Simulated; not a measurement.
Start from this file.

```
CELL_PARAMETERS angstrom
3.29967 0.00000 0.00000
-1.64983 2.85760 0.00000
0.00000 0.00000 13.14853
ATOMIC_POSITIONS crystal
W 0.66667 0.33333 0.75000
W 0.33333 0.66667 0.25000
Se 0.33333 0.66667 0.87666
Se 0.66667 0.33333 0.37666
Se 0.33333 0.66667 0.62334
Se 0.66667 0.33333 0.12334
```

Q: Describe what this structure looks like.

A: Chemical formula WSe2. It is primitive hexagonal, space group P6_3/mmc (No. 194). The arrangement is known as 2H molybdenite (MoS₂) type. The cell has 6 atoms, namely 2 W, 4 Se. Each W is bonded to six Se in a trigonal prismatic arrangement at 2.53 Å. Se is coordinated by three W in a trigonal pyramidal arrangement at 2.53 Å. Not all metal-metal contacts are counted. The bonds build WSe2 layers parallel to (001).

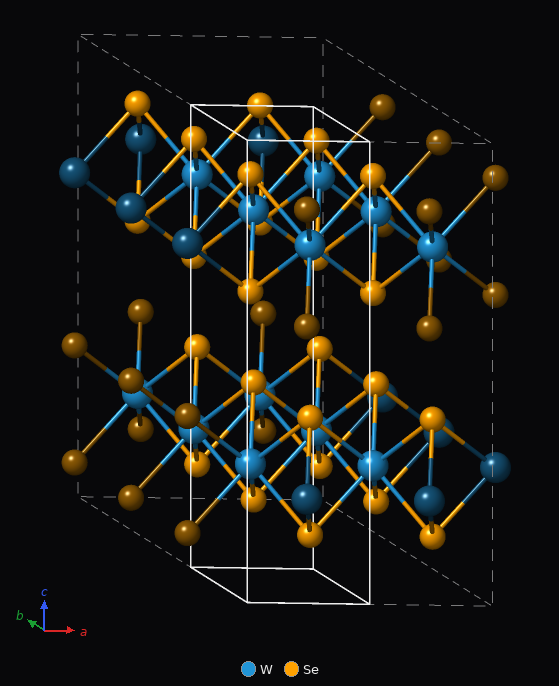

We look at a ball-and-stick model of the crystal slightly off an axis. A block of 2×3×1 cells is shown, with one conventional unit cell in solid outline. Atoms just outside the outline that bond to atoms inside are added, in fainter colours. Colours: tungsten blue, selenium orange.

Starting structure: a structure listed in the Materials Project. Earlier steps of the study may have refined or changed the cell and positions. It went into a calculation with the program.
